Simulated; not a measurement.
# BiTeBr (P3m1): phonons and vibrational spectra

How does BiTeBr (P3m1) vibrate, and is this structure a minimum?

Calculated with an electronic-structure code; DFT PBEsol, scalar-relativistic, plane waves, PAW.

Experimental background.

For BiTeBr, polar trigonal layered (bulk crystal), “Strongly spin-orbit coupled two-dimensional electron gas emerging near the surface of polar semiconductors” (2012, arxiv:1212.1552) quotes earlier work: band gap (minimum gap from optical studies) 0.6 eV [literature value from cited optical studies; n-type material, sample and temperature not …].

This is a report of a sequence of runs, with most program output left out.

### Step 1. The structure

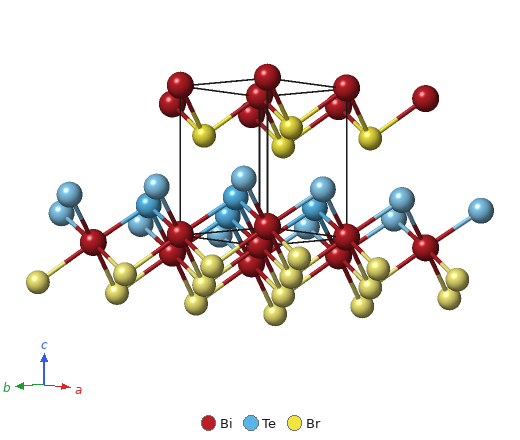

The starting structure, seen from a free direction (bismuth red, tellurium blue, bromine yellow). 2×2×1 cells are drawn. Some periodic images of atoms are drawn too.

### Step 2. Bringing the structure to rest

The cell and atoms are relaxed, since residual forces and stress would shift the frequencies.

input.yaml reads:

```yaml
crystal:
  lattice:
    - [4.3096251506, 0.0, 0.0]
    - [-2.1548125753, 3.7322448612, 0.0]
    - [0.0, 0.0, 6.80777322]
  atoms:
    - { symbol: Bi, position: [0.0, 0.0, 0.00614795] }
    - { symbol: Te, position: [0.33333333, 0.66666667, 0.26093199] }
    - { symbol: Br, position: [0.66666667, 0.33333333, 0.73292006] }
kpoints:
  mp_grid: { grid: [9, 9, 4] }
hamiltonian:
  xc: pbesol
scf:
  occupations: { method: gaussian, width: 0.02 }
output:
  forces: true
  stress: true
  eigenvalues: true
relax:
  adjacent_minimum: "off"
  f_tol: 0.005
  max_steps: 80
  cell: { stress_tol: 0.05 }
```

Command:

```
dft run input.yaml --threads 4 --pin off --max-ram 14336MiB --backend cpu --events-out ev --progress --plain --runs-dir out
```

Run time: 13 s. Hardware: 4 threads of Intel Xeon Platinum 8488C (Sapphire Rapids), shared host; peak memory 0.54 GiB; 47 s of CPU time.

The steps of the relaxation:

| step | energy less that of the first step (eV) | largest force component (eV/Å) | pressure (GPa) | volume (Å³) |
| --- | --- | --- | --- | --- |
| 1 | 0.0000 | 0.1152 | -1.08 | 109.50 |
| 2 | -0.0142 | 0.0434 | 0.08 | 104.72 |
| 3 | -0.0155 | 0.0327 | 0.00 | 104.08 |
| 4 | -0.0167 | 0.0182 | 0.03 | 103.20 |
| 5 | -0.0167 | 0.0022 | -0.01 | 103.34 |
| 6* | -0.0158 | 0.0021 | 0.00 | 103.34 |

Relaxation steps marked * repeat the geometry before them on a plane-wave basis chosen anew for their cell, so energy and pressure can jump there.

Forces are held to the 6 operations that the run works with; a distortion that breaks them can't arise in this run.

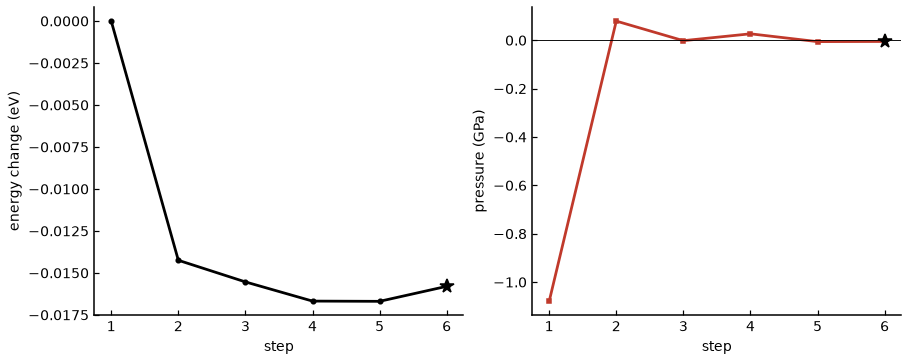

Energy and pressure along the relaxation. Stars mark steps on a basis chosen anew.

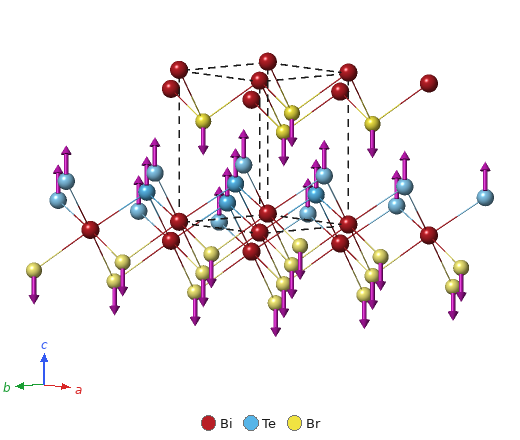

Displacements in the relaxation, exaggerated, measured against the changing cell; the longest in the cell stands for 0.06 Å. 2×2×1 cells are drawn. Some periodic images of atoms are drawn too.

| conventional cell, symmetrised | before | after | change |
| --- | --- | --- | --- |
| a (Å) | 4.310 | 4.262 | -1.1 % |
| b (Å) | 4.310 | 4.262 | -1.1 % |
| c (Å) | 6.808 | 6.570 | -3.5 % |
| volume (Å³/atom) | 36.50 | 34.45 | -5.6 % |

The atoms that moved most (Å, as changes of fractional coordinates times the final cell):

| atom | dx | dy | dz | length |
| --- | --- | --- | --- | --- |
| Te2 | 0.000 | 0.000 | 0.064 | 0.064 |
| Br3 | 0.000 | 0.000 | -0.061 | 0.061 |

Final coordinates:

```xyz
3
Lattice="4.2618 0.0000 0.0000 -2.1309 3.6908 0.0000 0.0000 0.0000 6.5697" Properties=species:S:1:pos:R:3 pbc="T T T"
Bi    0.0000    0.0000    0.0375
Te    0.0000    2.4606    1.7787
Br    2.1309    1.2303    4.7536
```

This step gave:

```
pressure           : -0.004825 GPa
gap on the k-mesh  : 1.113 eV
volume per atom    : 34.45 Å³
direct gap on mesh : 1.113 eV
```

In this step the volume went from 36.50 to 34.45 Å³/atom.

### Step 3. Relaxing to small forces for the phonons

Phonons need a cell at rest on their own settings, so the relaxation is repeated with tight tolerances on forces and stress on the k mesh and occupations of the first response run.

input.yaml, the sections that differ from step 2:

```yaml
crystal:
  lattice:
    - [4.2618149839, 0.0, 0.0]
    - [-2.130907492, 3.6908400423, 0.0]
    - [0.0, 0.0, 6.5696894244]
  atoms:
    - { symbol: Bi, position: [0.0, 0.0, 0.0057034511] }
    - { symbol: Te, position: [0.3333333333, 0.6666666667, 0.2707375001] }
    - { symbol: Br, position: [0.6666666667, 0.3333333333, 0.7235590488] }
scf:
  occupations: { method: fixed }
relax:
  adjacent_minimum: "off"
  f_tol: 0.001
  max_steps: 60
  cell: { stress_tol: 0.01 }
# kpoints, hamiltonian, output: as in step 2
```

The job ended after 9.4 s (4 threads; peak memory 0.53 GiB).

Little changed from the start: no atom moved by 0.005 Å and no cell edge by 0.1 %.

This step gave:

```
pressure        : -1.87e-5 GPa
volume per atom : 34.44 Å³
```

The largest force component left is 0.20 meV/Å and the pressure is 0.000 GPa, within the tolerances set. The cell now holds 34.44 Å³/atom.

### Step 4. Modes at Γ

The zone centre is the only wavevector solved here; it holds the modes that light can see, as far as symmetry allows. No field response is asked.

input.yaml, the sections that differ from step 3:

```yaml
crystal:
  lattice:
    - [4.2616724568, 0.0, 0.0]
    - [-2.1308362284, 3.6907166102, 0.0]
    - [0.0, 0.0, 6.569085791]
  atoms:
    - { symbol: Bi, position: [0.0, 0.0, 0.0057285723] }
    - { symbol: Te, position: [0.3333333333, 0.6666666667, 0.2707526785] }
    - { symbol: Br, position: [0.6666666667, 0.3333333333, 0.7235187493] }
output:
  eigenvalues: true
phonons:
  method: dfpt
# kpoints, hamiltonian, scf: as in step 3
# relax: removed
```

It took 27 s on 4 threads; peak memory 1.2 GiB; 1.7 min of CPU time.

Numbers from this step:

```yaml
sum_rule_residual_before_enforcement: 1.03e-4 eV/Å²
point_group: 3m
highest_optical_mode_at_the_zone_centre_no_lo_to_term: 159 cm⁻¹
lowest_optical_zone_centre_mode: 74.94 cm⁻¹
```

Without the LO-TO term. Patterns of degenerate modes are one choice out of their space. The modes at Γ (shares of kinetic energy by element, %):

| mode | frequency (cm⁻¹) | symmetry | Bi % | Te % | Br % |
| --- | --- | --- | --- | --- | --- |
| 1 | 0.0 | acoustic | 50 | 31 | 19 |
| 2 | 0.0 | acoustic | 50 | 31 | 19 |
| 3 | 0.0 | acoustic | 50 | 31 | 19 |
| 4 | 74.9 | E | 29 | 0 | 70 |
| 5 | 74.9 | E | 29 | 0 | 70 |
| 6 | 110.0 | A1 | 4 | 18 | 77 |
| 7 | 114.2 | E | 20 | 69 | 10 |
| 8 | 114.2 | E | 20 | 69 | 10 |
| 9 | 159.0 | A1 | 45 | 51 | 3 |

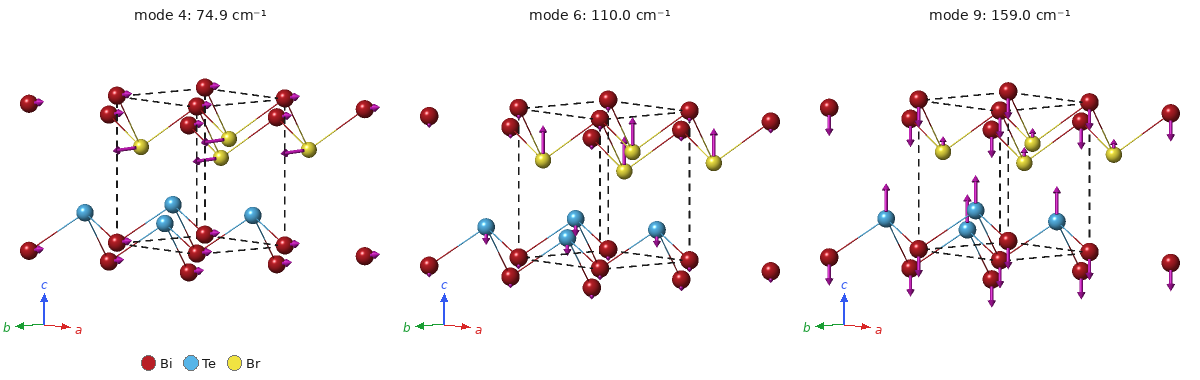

Displacement patterns of modes 4, 6 and 9 at Γ; arrows are exaggerated. Bonds to atoms that aren't drawn are left out. 2×2×1 cells are drawn. Some periodic images of atoms are drawn too.

Before it was imposed, the acoustic sum rule was missed by 1.0e-4 eV/Å². Small misses are needed for a sound result but don't prove that mesh and cutoff are converged. The lowest optical mode is real, 74.9 cm⁻¹.

### Step 5. What came out

* space group after relaxation (within 0.01 Å): P3m1
* volume per atom: 34.4 Å³
* gap on the k-mesh: 1.11 eV
* highest optical mode at the zone centre (no LO-TO term): 159 cm⁻¹
* lowest optical zone-centre mode: 74.9 cm⁻¹
* imaginary modes at Γ (the only wavevector solved): none

The structure is stable against zone-centre distortions, since no mode there is imaginary; other wavevectors were not solved, so zone-boundary instabilities are untested. Without the field, the optical modes at Γ span 75 to 159 cm⁻¹. No dispersion was computed. Spin-orbit coupling is left out, which can matter for the heavy elements here. These are harmonic frequencies at zero temperature: anharmonic shifts, linewidths and thermal expansion are left out.

Calculation against experiment:

| quantity | measured | PBEsol, PAW |
| --- | --- | --- |
| band gap (least gap) (eV) | 0.6 | 1.11 (+0.51 eV) |

Measured values from arxiv:1212.1552 (2012).

Verdict: The band gap is off by +0.51 eV. An optical gap can lie under the band gap by the exciton's binding. Spin-orbit coupling, left out here, can change the gap with such heavy elements. Zero-point and thermal motion shift the measured gap.

[Logs are printed without paths, hosts, clocks, repeated set-up lines and the standing remarks that a program may print on its own settings, such as how far it seeks lower states.]

[Hosts, paths, dates, database ids (printed as entryN), source tags and the programs' standing remarks are cut or masked in the printed files.]
